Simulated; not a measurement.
Geometry relaxation, with input and output: InGaAs$_{2}$ (part 1 of 2)

The run: geometry relaxation of InGaAs$_{2}$ (4 atoms in the cell). Method and program: DFT PBE, scalar-relativistic, plane waves, PAW, PAW set soft_1, no spin polarisation.

The structure derives from a Materials Project entry.

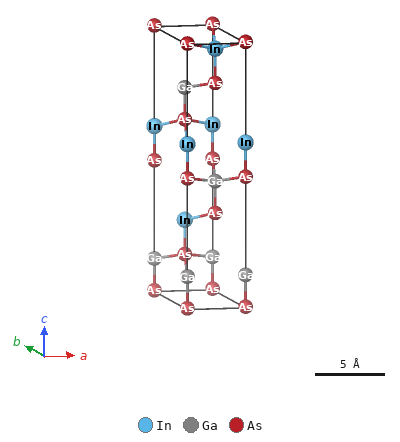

**Figure 1.** The input geometry (ball-and-stick view of the cell 3 times as large as that of the calculation, set on its symmetry axes, seen at an oblique angle). Near neighbours in the crystal (not all of them lie inside the picture): In has 4 As at 2.62 to 2.68 Å; Ga has 4 As at 2.48 to 2.56 Å; As has 1 Ga at 2.48 Å and 3 In at 2.62 Å; As has 3 Ga at 2.56 Å and 1 In at 2.68 Å.

**Input file**
```yaml
crystal:
  lattice:
    - [2.1144150349, 1.2207580896, 6.9005105933]
    - [-2.1144150349, 1.2207580896, 6.9005105933]
    - [0.0, -2.4415161791, 6.9005105933]
  atoms:
    - { symbol: In, position: [0.624858, 0.624858, 0.624858] }
    - { symbol: Ga, position: [0.124789, 0.124789, 0.124789] }
    - { symbol: As, position: [0.00475, 0.00475, 0.00475] }
    - { symbol: As, position: [0.495604, 0.495604, 0.495604] }
basis:
  ecutwfc: 420
kpoints:
  mp_grid: { grid: [12, 12, 12] }
hamiltonian:
  xc: pbe
  pseudopotentials: { kind: paw, paw: { folder: soft_1 } }
scf:
  occupations: { method: gaussian, width: 0.1 }
output:
  forces: true
  stress: true
  eigenvalues: true
relax:
  adjacent_minimum: "off"
  f_tol: 0.005
  max_steps: 80
  cell: { stress_tol: 0.05 }
```

Run on 2 threads of Arm Neoverse N1, 98 GiB of memory available, shared host.

Launched with:
```bash
dft run input.yaml --threads 2 --pin off --max-ram 4096MiB --backend cpu --events-out ev --progress --plain --runs-dir out
```

**What the program printed**
```
basis.fft_grid_basis auto: the FFT boxes are laid along the combinations [[1, 0, -1], [0, 1, -1], [0, 0, 1]] of the cell's own vectors, 4.229, 4.229 and 7.320 Å long. The dense box has 30×30×50 points. Along the cell's own vectors, as sized, it would have 50×50×50, 2.78 times as many. Of the 6 symmetry operations that the crystal satisfies within crystal.symmetry.tolerance (time reversal apart; of a slab, those that keep its plane) the dense box along the cell's own vectors carries 6, and the one as laid loses 4 of those. basis.fft_grid_basis: typed keeps the cell's own vectors: state it where this run's energies or levels are differenced outside the engine with another run's, or held beside a run that keeps those vectors.
Engine: dft, aarch64-unknown-linux-gnu
Pseudopotentials: kind: paw
Pseudopotential: In, paw, valence charge 13, recommended cutoff 420 eV (normal), [file]
Pseudopotential: Ga, paw, valence charge 13, recommended cutoff 420 eV (normal), [file]
Pseudopotential: As, paw, valence charge 15, recommended cutoff 420 eV (normal), [file]
Functional definition: PBE
  parameter kappa = 0.804
  parameter beta = 0.06672455060314922
  exchange = pbe_x(kappa = kappa, mu = beta*pi^2/3)
  correlation = pbe_c(beta = beta)
Crystal: 4 atoms, lattice volume = 106.869 Å³
Basis set: ecut = 420 eV, 2093 PW (Γ), FFT grids on a1−a3, a2−a3, a3, exchange–correlation on 60×60×100 points (8 copies of the dense FFT grid, shifted against one another)
Bands: 34, of which v1, the nominal top of the filled ones, is band 28 counted from 1 (27 counted from 0)
Symmetry: 6 space group operations
Space group: R3m (ITA 160), of the structure as read, at distance tolerance 4.7e-5 Å
k-points: 189 of 1728 (time reversal used)
Non-local potential: In, projectors of the file, l = 0: 2, l = 1: 2, l = 2: 2, l = 3: 1
Non-local potential: Ga, projectors of the file, l = 0: 2, l = 1: 2, l = 2: 3, l = 3: 1
Non-local potential: As, projectors of the file, l = 0: 2, l = 1: 2, l = 2: 3, l = 3: 1
PAW form: soft (Blöchl's): semilocal exchange-correlation on the pseudo side does not see the compensation charge
PAW one-centre angular grid: In, 590 points (default); XC on 64 Gauss nodes
PAW one-centre angular grid: Ga, 590 points (default); XC on 64 Gauss nodes
PAW one-centre angular grid: As, 590 points (default); XC on 64 Gauss nodes
Initial density: superposition of atomic densities (chi_scale 0.1, normalization cell, long waves kept (reshape's long-wave potential 0.03 eV rms))
Initial wavefunctions: pseudopotential atomic-orbital guess
Functional: x = pbe(κ = 0.804, μ = 0.2195149727645171), c = pbe(β = 0.06672455060314922)
SCF iter   1: F=—  HF=-19094.449448 eV  |F-HF|=—  |Δ(HF+E_count)|=         —  Δρ=3.44e-2  dr2=8.43e-1  ethr=3.10e-3  ⟨swp⟩=6.0  Hψ=26005  notcnv=0
preconditioner: auto → Resta (q_TF=auto, 2.450 Å⁻¹)  ε∞=3.3  [insulator: Δε(μ)=0.238 eV  Ē_g=14.218 eV  σ=0.100 eV  W_gap=0.84  n_scr=28 (ndim 8)  ℏωp=21.6 eV  f_vac=0.014  D(μ)=0.03/eV (n_scr^D=0)  ε∞_Penn≈3.3]
SCF iter   2: F=—  HF=-19094.344069 eV  |F-HF|=—  |Δ(HF+E_count)|=   1.05e-1  Δρ=1.89e-2  dr2=2.86e-1  ethr=1.51e-3  ⟨swp⟩=2.0  Hψ=8778  notcnv=0  defer=292
SCF iter   3: F=—  HF=-19094.303679 eV  |F-HF|=—  |Δ(HF+E_count)|=   4.04e-2  Δρ=2.64e-3  dr2=1.12e-2  ethr=5.11e-4  ⟨swp⟩=3.0  Hψ=12256  notcnv=0  defer=292
SCF iter   4: F=—  HF=-19094.299925 eV  |F-HF|=—  |Δ(HF+E_count)|=   3.75e-3  Δρ=1.59e-3  dr2=2.82e-3  ethr=2.00e-5  ⟨swp⟩=2.0  Hψ=11604  notcnv=0  defer=292
SCF iter   5: F=—  HF=-19094.301856 eV  |F-HF|=—  |Δ(HF+E_count)|=   1.93e-3  Δρ=4.81e-4  dr2=4.54e-4  ethr=5.03e-6  ⟨swp⟩=2.0  Hψ=9538  notcnv=0  defer=292
SCF iter   6: F=—  HF=-19094.302289 eV  |F-HF|=—  |Δ(HF+E_count)|=   4.33e-4  Δρ=2.15e-4  dr2=5.16e-5  ethr=8.11e-7  ⟨swp⟩=2.0  Hψ=11428  notcnv=0  defer=292
SCF iter   7: F=—  HF=-19094.302367 eV  |F-HF|=—  |Δ(HF+E_count)|=   7.82e-5  Δρ=5.74e-5  dr2=3.00e-6  ethr=9.21e-8  ⟨swp⟩=2.0  Hψ=11672  notcnv=0  defer=292
SCF iter   8: F=—  HF=-19094.302381 eV  |F-HF|=—  |Δ(HF+E_count)|=   1.31e-5  Δρ=1.33e-5  dr2=1.54e-7  ethr=5.36e-9  ⟨swp⟩=2.0  Hψ=8539  notcnv=0  defer=292
SCF iter   9: F=-19094.302381 eV  HF=-19094.302381 eV  |F-HF|=7.97e-9  |Δ(HF+E_count)|=   5.08e-7  Δρ=3.96e-6  dr2=1.84e-8  ethr=1.79e-10  ⟨swp⟩=10.1  Hψ=30005  notcnv=0
SCF 1 converged in 9 iterations: F = -19094.302381 eV  dr2 = 1.84e-8
  greatest PAW one-centre occupation: 0.999 electrons in one spin orbital (limit 2), on the As atom at site 3 (counted from 0), in its partial waves of l = 2
relax step   1: F+E_penalty+E_count = -19094.30238113 eV  Δ(F+E_penalty+E_count) = +0.000e0 eV  max|allowed force component| = 5.710e-2 eV/Å  Δτ_max = 0.0000 Å  P = -0.084 GPa  Ω = 106.869 Å³  (9 SCF iters, dr2 threshold 1.00e-7 eV, accepted)
Crystal: 4 atoms, lattice volume = 106.701 Å³
Initial density: handed on by an earlier stage of this run
Initial wavefunctions: those handed on with the density
iter 1 solved again at ethr=1.23e-6 eV; its pass at ethr=3.10e-3 eV (dr2=6.91e-4 eV) is discarded
SCF iter   1: F=—  HF=-19094.303032 eV  |F-HF|=—  |Δ(HF+E_count)|=         —  Δρ=7.72e-4  dr2=7.02e-4  ethr=1.23e-6  ⟨swp⟩=2.2  Hψ=30673  notcnv=0
preconditioner: auto → Kerker (q_TF=auto, 2.450 Å⁻¹)  [metal: Δε(μ)=0.079 eV  Ē_g=14.065 eV  σ=0.100 eV  W_gap=0.42  n_scr=28 (ndim 8)  ℏωp=21.6 eV  f_vac=0.103  D(μ)=0.06/eV (n_scr^D=0)]
SCF iter   2: F=—  HF=-19094.302918 eV  |F-HF|=—  |Δ(HF+E_count)|=   1.14e-4  Δρ=4.13e-4  dr2=3.35e-4  ethr=1.23e-6  ⟨swp⟩=1.0  Hψ=6426  notcnv=0
SCF iter   3: F=—  HF=-19094.302850 eV  |F-HF|=—  |Δ(HF+E_count)|=   6.80e-5  Δρ=1.21e-4  dr2=9.64e-5  ethr=5.98e-7  ⟨swp⟩=2.7  Hψ=9629  notcnv=0
SCF iter   4: F=—  HF=-19094.302839 eV  |F-HF|=—  |Δ(HF+E_count)|=   1.10e-5  Δρ=9.85e-5  dr2=2.36e-5  ethr=1.72e-7  ⟨swp⟩=2.0  Hψ=9830  notcnv=0
SCF iter   5: F=—  HF=-19094.302827 eV  |F-HF|=—  |Δ(HF+E_count)|=   1.22e-5  Δρ=4.76e-5  dr2=7.83e-6  ethr=4.21e-8  ⟨swp⟩=2.0  Hψ=11460  notcnv=0
SCF iter   6: F=—  HF=-19094.302826 eV  |F-HF|=—  |Δ(HF+E_count)|=   2.47e-7  Δρ=2.39e-5  dr2=1.45e-6  ethr=1.40e-8  ⟨swp⟩=2.0  Hψ=9830  notcnv=0
SCF iter   7: F=—  HF=-19094.302826 eV  |F-HF|=—  |Δ(HF+E_count)|=   1.30e-8  Δρ=1.12e-5  dr2=2.93e-7  ethr=2.59e-9  ⟨swp⟩=2.0  Hψ=11711  notcnv=0
SCF iter   8: F=-19094.302826 eV  HF=-19094.302826 eV  |F-HF|=3.52e-8  |Δ(HF+E_count)|=   2.04e-8  Δρ=6.61e-6  dr2=9.21e-8  ethr=3.64e-10  ⟨swp⟩=4.9  Hψ=26170  notcnv=0
SCF 2 converged in 8 iterations: F = -19094.302826 eV  dr2 = 9.21e-8
relax step   2: F+E_penalty+E_count = -19094.30282644 eV  Δ(F+E_penalty+E_count) = -4.453e-4 eV  max|allowed force component| = 4.870e-2 eV/Å  Δτ_max = 0.0126 Å  P = -0.053 GPa  Ω = 106.701 Å³  energy of the carried Pulay correction = +2.910e-5 eV  (8 SCF iters, dr2 threshold 2.04e-7 eV, accepted)
Crystal: 4 atoms, lattice volume = 106.669 Å³
iter 1 solved again at ethr=2.25e-7 eV; its pass at ethr=3.10e-3 eV (dr2=1.26e-4 eV) is discarded
SCF iter   1: F=—  HF=-19094.303135 eV  |F-HF|=—  |Δ(HF+E_count)|=         —  Δρ=3.46e-4  dr2=1.27e-4  ethr=2.25e-7  ⟨swp⟩=3.2  Hψ=30469  notcnv=0
preconditioner: auto → Kerker (q_TF=auto, 2.450 Å⁻¹)  [metal: Δε(μ)=0.082 eV  Ē_g=14.066 eV  σ=0.100 eV  W_gap=0.43  n_scr=28 (ndim 8)  ℏωp=21.6 eV  f_vac=0.103  D(μ)=0.06/eV (n_scr^D=0)]
SCF iter   2: F=—  HF=-19094.303116 eV  |F-HF|=—  |Δ(HF+E_count)|=   1.88e-5  Δρ=1.83e-4  dr2=6.01e-5  ethr=2.25e-7  ⟨swp⟩=1.0  Hψ=6426  notcnv=0
SCF iter   3: F=—  HF=-19094.303105 eV  |F-HF|=—  |Δ(HF+E_count)|=   1.15e-5  Δρ=5.25e-5  dr2=1.75e-5  ethr=1.07e-7  ⟨swp⟩=3.0  Hψ=10761  notcnv=0
SCF iter   4: F=—  HF=-19094.303103 eV  |F-HF|=—  |Δ(HF+E_count)|=   2.06e-6  Δρ=4.64e-5  dr2=5.31e-6  ethr=3.12e-8  ⟨swp⟩=2.0  Hψ=9820  notcnv=0
SCF iter   5: F=—  HF=-19094.303100 eV  |F-HF|=—  |Δ(HF+E_count)|=   2.80e-6  Δρ=1.87e-5  dr2=1.31e-6  ethr=9.47e-9  ⟨swp⟩=2.0  Hψ=9776  notcnv=0
SCF iter   6: F=—  HF=-19094.303100 eV  |F-HF|=—  |Δ(HF+E_count)|=   1.46e-8  Δρ=9.40e-6  dr2=2.05e-7  ethr=2.33e-9  ⟨swp⟩=2.0  Hψ=9830  notcnv=0
SCF iter   7: F=-19094.303100 eV  HF=-19094.303100 eV  |F-HF|=1.86e-8  |Δ(HF+E_count)|=   1.08e-8  Δρ=4.32e-6  dr2=4.96e-8  ethr=2.65e-10  ⟨swp⟩=4.2  Hψ=23657  notcnv=0
SCF 3 converged in 7 iterations: F = -19094.303100 eV  dr2 = 4.96e-8
relax step   3: F+E_penalty+E_count = -19094.30309973 eV  Δ(F+E_penalty+E_count) = -2.733e-4 eV  max|allowed force component| = 4.570e-3 eV/Å  Δτ_max = 0.0051 Å  P = -0.015 GPa  Ω = 106.669 Å³  energy of the carried Pulay correction = +3.457e-5 eV  (7 SCF iters, dr2 threshold 1.48e-7 eV, accepted)
Initial wavefunctions: pseudopotential atomic-orbital guess (no wavefunctions were taken with the density)
iter 1 solved again at ethr=1.96e-7 eV; its pass at ethr=3.10e-3 eV (dr2=1.10e-4 eV) is discarded
SCF iter   1: F=—  HF=-19094.303058 eV  |F-HF|=—  |Δ(HF+E_count)|=         —  Δρ=5.46e-6  dr2=5.22e-8  ethr=1.96e-7  ⟨swp⟩=2.6  Hψ=40141  notcnv=0
eigensolver tolerance schedule: the retry pair's looser diagonalisation over-reported the residual by 2097.18 of it (diagonalisation noise at 0.15 of the residual, at the tolerance the schedule requests for it); recorded, not acted on — ethr = c·dr2/N_el stays at c = 1.0e-1
preconditioner: auto → Kerker (q_TF=auto, 2.450 Å⁻¹)  [metal: Δε(μ)=0.087 eV  Ē_g=14.067 eV  σ=0.100 eV  W_gap=0.46  n_scr=28 (ndim 8)  ℏωp=21.6 eV  f_vac=0.103  D(μ)=0.06/eV (n_scr^D=0)]
SCF iter   2: F=—  HF=-19094.303062 eV  |F-HF|=—  |Δ(HF+E_count)|=   3.60e-6  Δρ=3.58e-6  dr2=3.40e-8  ethr=9.32e-11  ⟨swp⟩=2.8  Hψ=12640  notcnv=0
SCF iter   3: F=—  HF=-19094.303062 eV  |F-HF|=—  |Δ(HF+E_count)|=   9.40e-9  Δρ=2.40e-6  dr2=2.12e-8  ethr=6.07e-11  ⟨swp⟩=1.1  Hψ=6446  notcnv=0
SCF iter   4: F=—  HF=-19094.303062 eV  |F-HF|=—  |Δ(HF+E_count)|=   9.95e-9  Δρ=1.08e-6  dr2=3.87e-9  ethr=3.79e-11  ⟨swp⟩=2.0  Hψ=7940  notcnv=0
SCF iter   5: F=—  HF=-19094.303062 eV  |F-HF|=—  |Δ(HF+E_count)|=  6.98e-10  Δρ=4.96e-7  dr2=1.04e-9  ethr=6.91e-12  ⟨swp⟩=2.0  Hψ=11717  notcnv=0
SCF iter   6: F=—  HF=-19094.303062 eV  |F-HF|=—  |Δ(HF+E_count)|=  2.76e-10  Δρ=3.30e-7  dr2=4.31e-10  ethr=1.85e-12  ⟨swp⟩=2.0  Hψ=11696  notcnv=0
SCF iter   7: F=—  HF=-19094.303062 eV  |F-HF|=—  |Δ(HF+E_count)|=  1.38e-10  Δρ=1.82e-7  dr2=1.18e-10  ethr=1.00e-12  ⟨swp⟩=2.0  Hψ=9576  notcnv=0
SCF iter   8: F=-19094.303062 eV  HF=-19094.303062 eV  |F-HF|=3.64e-12  |Δ(HF+E_count)|=  1.46e-11  Δρ=7.16e-8  dr2=1.43e-11  ethr=1.00e-12  ⟨swp⟩=3.5  Hψ=23651  notcnv=0
SCF 4 converged in 8 iterations: F = -19094.303062 eV  dr2 = 1.43e-11
relax step   4: F+E_penalty+E_count = -19094.30306182 eV  Δ(F+E_penalty+E_count) = +3.791e-5 eV  max|allowed force component| = 4.603e-3 eV/Å  Δτ_max = 0.0000 Å  P = -0.015 GPa  Ω = 106.669 Å³  stress off target by 1.86e-2 GPa  SCF on the basis re-selected at this cell (its energy is not comparable with the rows above)  (8 SCF iters)
```

Timing: the PBE cell relaxation behind this (4 atoms in its input) took 4.7 min on 2 threads of Arm Neoverse N1. The machine was shared, so the time is rough. The program was a development build.
